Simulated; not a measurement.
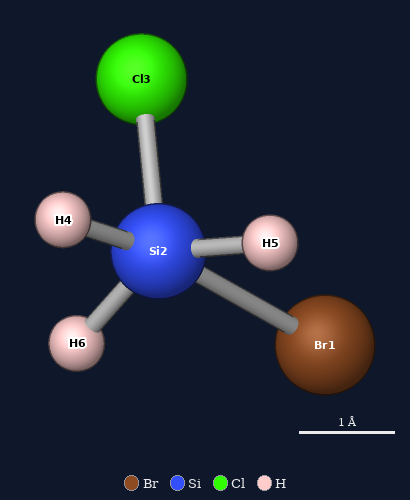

Figure 1. The starting structure (ball-and-stick view, seen at a tilt; atoms are numbered from 1 in the order of the input).

**SiH3BrCl (charge −1): geometry relaxation**

System: SiH3BrCl, charge −1.
Method: RKS PBE-D4/def2-SVPD.

Figures and captions count atoms from 1; the log counts them from 0 in places.

Input:
```yaml
crystal:
  periodic: [false, false, false]
  atoms:
    - {symbol: Br, position_ang: [-0.003100, -0.092400, -2.368500]}
    - {symbol: Si, position_ang: [0.036700, -0.156700, 0.218000]}
    - {symbol: Cl, position_ang: [-0.414900, 1.854900, 0.458000]}
    - {symbol: H, position_ang: [0.128600, -0.472900, 1.711300]}
    - {symbol: H, position_ang: [1.474000, -0.258600, -0.025100]}
    - {symbol: H, position_ang: [-1.221300, -0.874200, 0.006400]}
basis:
  gaussian: {orbitals: def2-SVPD}
total_charge: -1
hamiltonian: {xc: pbe, dispersion: d4}
relax: {f_tol: 0.03, max_steps: 250}
```

Run as:
```bash
dft run in.yaml --threads 4 --pin off --events-out ev --progress --plain --max-ram 9574MiB
```

Output:
```
Functional definition: PBE
  name "PBE"
  cite "Perdew, Burke & Ernzerhof, Phys. Rev. Lett. 77, 3865 (1996) doi:10.1103/PhysRevLett.77.3865"
  parent pbe
  parameter kappa = 0.804
  parameter beta = 0.06672455060314922
  exchange = pbe_x(kappa = kappa, mu = beta*pi^2/3)
  correlation = pbe_c(beta = beta)
1135 factors; their error is unknown
mean field evaluation 1: about -90462.9998 eV, gradient 2.1e1 eV
mean field evaluation 2: about -90462.8312 eV, gradient 2.2e1 eV
mean field evaluation 4: about -90464.2266 eV, gradient 4.5e-1 eV
mean field evaluation 8: about -90464.1930 eV, gradient 1.9e-2 eV
mean field -90464.19295556 eV, -3324.4977722846 hartree, gradient 1.4e-5 eV, S^2 0.000000; 0 other end points of the search recorded, 0 dependent functions left out
the calculation of the forces begins
reference -90464.19300096 eV, -3324.4977739530 hartree; 35, 35 occupied and 81, 81 virtual orbitals, 1135 factors
relax step   1: F+E_penalty+E_count = -90464.36265876 eV  Δ(F+E_penalty+E_count) = +0.000e0 eV  max|allowed force component| = 1.324e0 eV/Å  Δτ_max = 0.0000 Å  (25 SCF iters, accepted)
these checks for a lower state are left out or cut short: starts, cluster_reference, orbital_swaps, neighbouring_geometries, increment
1135 factors; their error is unknown
mean field evaluation 16: about -90464.3402 eV, gradient 1.2e1 eV
mean field -90464.38440858 eV, -3324.5048080531 hartree, gradient 1.9e-5 eV, S^2 0.000000; 0 other end points of the search recorded, 0 dependent functions left out
the calculation of the forces begins
reference -90464.38445433 eV, -3324.5048097345 hartree; 35, 35 occupied and 81, 81 virtual orbitals, 1135 factors
relax step   2: F+E_penalty+E_count = -90464.54902980 eV  Δ(F+E_penalty+E_count) = -1.864e-1 eV  max|allowed force component| = 5.087e-1 eV/Å  Δτ_max = 0.0935 Å  (26 SCF iters, accepted)
these checks for a lower state are left out or cut short: starts, cluster_reference, orbital_swaps, neighbouring_geometries, increment
1135 factors; their error is unknown
mean field -90464.43140153 eV, -3324.5065350124 hartree, gradient 1.5e-5 eV, S^2 0.000000; 0 other end points of the search recorded, 0 dependent functions left out
the calculation of the forces begins
reference -90464.43144707 eV, -3324.5065366859 hartree; 35, 35 occupied and 81, 81 virtual orbitals, 1135 factors
relax step   3: F+E_penalty+E_count = -90464.59365593 eV  Δ(F+E_penalty+E_count) = -4.463e-2 eV  max|allowed force component| = 4.263e-1 eV/Å  Δτ_max = 0.1709 Å  (28 SCF iters, accepted)
these checks for a lower state are left out or cut short: starts, cluster_reference, orbital_swaps, neighbouring_geometries, increment
1135 factors; their error is unknown
mean field evaluation 32: about -90464.4314 eV, gradient 1.0e-3 eV
mean field -90464.39710801 eV, -3324.5052747487 hartree, gradient 6.7e-6 eV, S^2 0.000000; 0 other end points of the search recorded, 0 dependent functions left out
the calculation of the forces begins
reference -90464.39715386 eV, -3324.5052764336 hartree; 35, 35 occupied and 81, 81 virtual orbitals, 1135 factors
relax step   4: F+E_penalty+E_count = -90464.55737874 eV  Δ(F+E_penalty+E_count) = +3.628e-2 eV  max|allowed force component| = 9.958e-1 eV/Å  Δτ_max = 0.1729 Å  (33 SCF iters, rejected (line search))
these checks for a lower state are left out or cut short: starts, cluster_reference, orbital_swaps, neighbouring_geometries, increment
1135 factors; their error is unknown
mean field -90464.46713039 eV, -3324.5078480237 hartree, gradient 1.6e-5 eV, S^2 0.000000; 0 other end points of the search recorded, 0 dependent functions left out
the calculation of the forces begins
reference -90464.46717600 eV, -3324.5078496996 hartree; 35, 35 occupied and 81, 81 virtual orbitals, 1135 factors
relax step   5: F+E_penalty+E_count = -90464.62792688 eV  Δ(F+E_penalty+E_count) = -3.427e-2 eV  max|allowed force component| = 4.227e-2 eV/Å  Δτ_max = 0.0675 Å  (27 SCF iters, accepted)
these checks for a lower state are left out or cut short: starts, cluster_reference, orbital_swaps, neighbouring_geometries, increment
1135 factors; their error is unknown
mean field -90464.46906936 eV, -3324.5079192795 hartree, gradient 2.4e-5 eV, S^2 0.000000; 0 other end points of the search recorded, 0 dependent functions left out
the calculation of the forces begins
reference -90464.46911491 eV, -3324.5079209534 hartree; 35, 35 occupied and 81, 81 virtual orbitals, 1135 factors
relax step   6: F+E_penalty+E_count = -90464.62884601 eV  Δ(F+E_penalty+E_count) = -9.191e-4 eV  max|allowed force component| = 2.021e-2 eV/Å  Δτ_max = 0.0211 Å  (27 SCF iters, accepted)
1135 factors; their error is unknown
mean field evaluation 64: about -90464.4691 eV, gradient 3.9e-4 eV
```

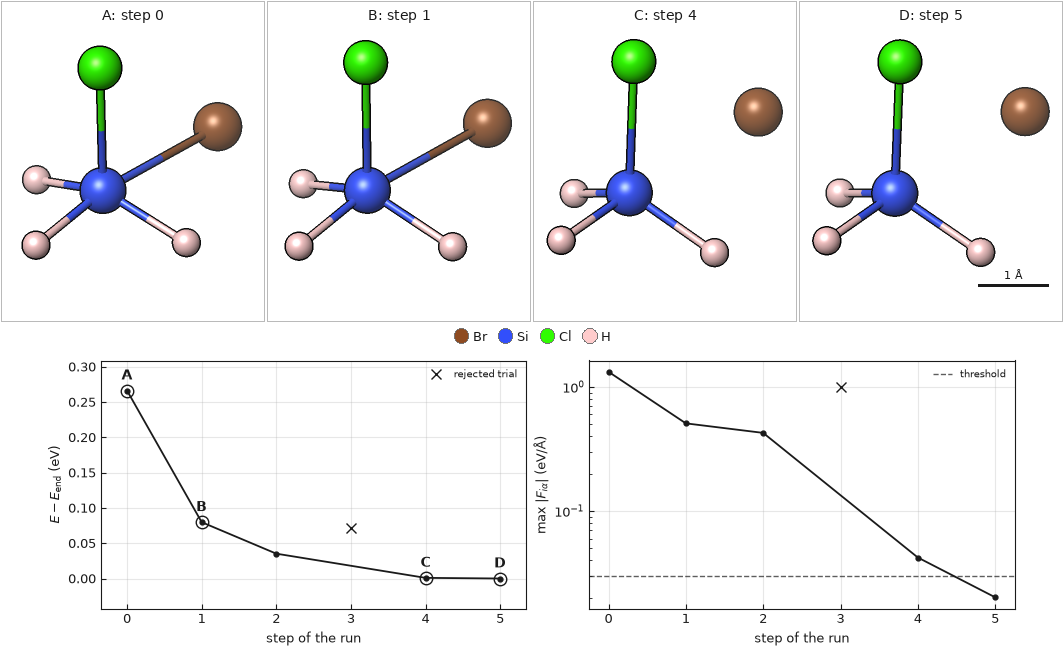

Figure 2. Frames of the relaxation (ball-and-stick view, seen at a tilt) above the curves, on which the letters mark them (the first geometry is step 0 here and step 1 in the log).

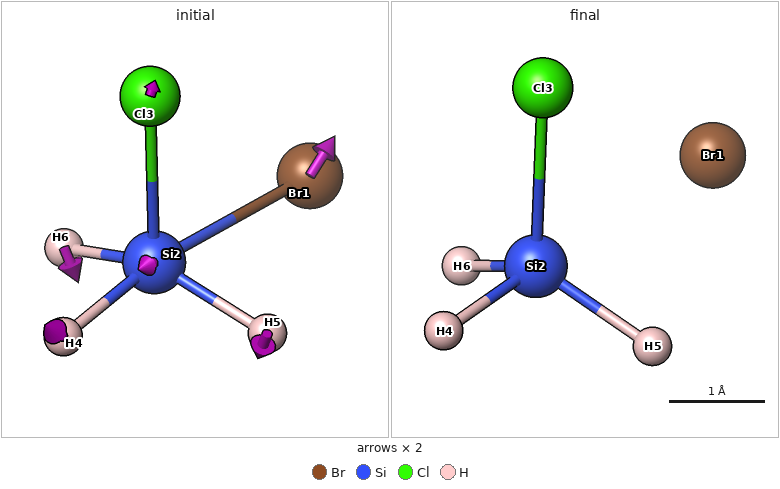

Figure 3. Before (left) and after (right) the relaxation, at one scale (ball-and-stick view, seen at a tilt). The pink arrows give the displacements, magnified 2 times. The largest move after the best rigid fit is that of Br1, 0.26 Å. By element the largest moves are Br 0.26 Å, H 0.22 Å, Si 0.14 Å, Cl 0.09 Å. Distances before and after: Br1–Si2 2.588 → 2.941 Å, Si2–Cl3 2.076 → 2.140 Å, Si2–H5 1.461 → 1.496 Å, Si2–H4 1.529 → 1.534 Å. Among the angles that change: H5–Si2–H6 141.9° → 120.5°, Cl3–Si2–H5 107.5° → 115.1°, H4–Si2–H5 95.1° → 102.2°. Over 5 geometry steps the energy falls by 0.266 eV. Largest force component: 1.3 eV/Å at the start, 0.02 eV/Å at the end. The line search rejected the trial step at point 3 (counted from 0) and went back. (Atoms are counted from 1 in the order of the input.)

```
mean field -90464.46906936 eV, -3324.5079192795 hartree, gradient 2.4e-5 eV, S^2 0.000000; 1 other end points of the search recorded, 0 dependent functions left out
the calculation of the forces begins
reference -90464.46911491 eV, -3324.5079209534 hartree; 35, 35 occupied and 81, 81 virtual orbitals, 1135 factors
Total energy: -90464.62889156 eV, -3324.5137926371 hartree
Atom 0 at    -0.045078     0.071489    -2.572007 Å, force     0.001438    -0.006984    -0.013045 eV/Å
Atom 1 at     0.037906    -0.149081     0.359930 Å, force    -0.001352     0.005028    -0.020215 eV/Å
Atom 2 at    -0.435424     1.937331     0.419851 Å, force     0.002410    -0.010130     0.010599 eV/Å
Atom 3 at     0.099489    -0.345116     1.879701 Å, force     0.000376    -0.000779     0.019523 eV/Å
Atom 4 at     1.438371    -0.469453    -0.057890 Å, force    -0.009850     0.004510     0.001652 eV/Å
Atom 5 at    -1.095264    -1.045072    -0.029485 Å, force     0.006978     0.008354     0.001485 eV/Å
Dipole moment:     0.002719     0.010777     0.461026 e Å
```

Trajectory as extended XYZ (Å, eV, eV/Å), 6 frames, from step=1 to step=6:
```
6
Properties=species:S:1:pos:R:3:forces:R:3 step=1 energy=-90464.36266
Br   -0.0031   -0.0924   -2.3685   -0.0239   0.0412  -0.7099
Si    0.0367   -0.1567    0.2180    0.0589  -0.3289   0.6040
Cl   -0.4149    1.8549    0.4580   -0.3043   1.3239   0.1182
H     0.1286   -0.4729    1.7113    0.0232  -0.1204   0.4741
H     1.4740   -0.2586   -0.0251    0.7958  -0.3151  -0.2537
H    -1.2213   -0.8742    0.0064   -0.5497  -0.6007  -0.2326
6
Properties=species:S:1:pos:R:3:forces:R:3 step=2 energy=-90464.54903
Br   -0.0127   -0.0732   -2.4566   -0.0200   0.0952  -0.2596
Si    0.0355   -0.1379    0.2588   -0.0111  -0.0513   0.5087
Cl   -0.4365    1.9451    0.4697   -0.0102   0.0546  -0.0229
H     0.1248   -0.4683    1.7737   -0.0271   0.1508   0.0337
H     1.4892   -0.3275   -0.0371    0.0758  -0.1164  -0.1326
H    -1.2003   -0.9382   -0.0085   -0.0075  -0.1329  -0.1273
6
Properties=species:S:1:pos:R:3:forces:R:3 step=3 energy=-90464.59366
Br   -0.0355    0.0352   -2.5177   -0.0070   0.0227  -0.0478
Si    0.0423   -0.1743    0.3097   -0.0465   0.2877   0.3739
Cl   -0.4356    1.9383    0.4565    0.0355  -0.1673  -0.1084
H     0.0975   -0.3301    1.8706    0.0181  -0.1319  -0.4263
H     1.4855   -0.4347   -0.0740   -0.3173  -0.0771   0.1061
H    -1.1541   -1.0343   -0.0450    0.3171   0.0660   0.1025
6
Properties=species:S:1:pos:R:3:forces:R:3 step=4 energy=-90464.55738 accepted=F
Br   -0.0498    0.1075   -2.5599   -0.0072   0.0490  -0.0644
Si    0.0278   -0.0843    0.3745    0.1766  -0.9958  -0.1181
Cl   -0.4526    1.9661    0.3964   -0.0463   0.2873   0.0650
H     0.1031   -0.3421    1.8824   -0.0483   0.2568   0.0975
H     1.3697   -0.5624   -0.0612    0.2784   0.2839   0.0038
H    -0.9982   -1.0846   -0.0321   -0.3532   0.1189   0.0162
6
Properties=species:S:1:pos:R:3:forces:R:3 step=5 energy=-90464.62793
Br   -0.0449    0.0718   -2.5509   -0.0021   0.0073  -0.0382
Si    0.0369   -0.1453    0.3489    0.0071  -0.0285   0.0423
Cl   -0.4367    1.9429    0.4213    0.0027  -0.0120   0.0021
H     0.0984   -0.3405    1.8731   -0.0035   0.0134  -0.0223
H     1.4363   -0.4774   -0.0603    0.0213   0.0152   0.0077
H    -1.0901   -1.0513   -0.0320   -0.0255   0.0046   0.0084
6
Properties=species:S:1:pos:R:3:forces:R:3 step=6 energy=-90464.62885
Br   -0.0451    0.0715   -2.5720    0.0014  -0.0070  -0.0130
Si    0.0379   -0.1491    0.3599   -0.0014   0.0050  -0.0202
Cl   -0.4354    1.9373    0.4199    0.0024  -0.0101   0.0106
H     0.0995   -0.3451    1.8797    0.0004  -0.0008   0.0195
H     1.4384   -0.4695   -0.0579   -0.0098   0.0045   0.0017
H    -1.0953   -1.0451   -0.0295    0.0070   0.0084   0.0015
```

Key numbers:

```json
{"quantity": "outcome", "value": "converged"}
{"quantity": "total energy", "value": "−90464.6289 eV"}
{"quantity": "mean-field energy", "value": "−90464.4691 eV"}
{"quantity": "dispersion energy", "value": "−0.1598 eV"}
{"quantity": "SCF solution under orbital rotations", "value": "stable"}
{"quantity": "largest force (length of the vector) at the end", "value": "0.021 eV/Å"}
{"quantity": "hardware", "value": "4 threads of Arm Neoverse V2, 23 GiB of memory available, shared host"}
{"quantity": "wall time", "value": "7 s (CPU time 25 s)"}
{"quantity": "peak memory", "value": "0.18 GiB"}
```
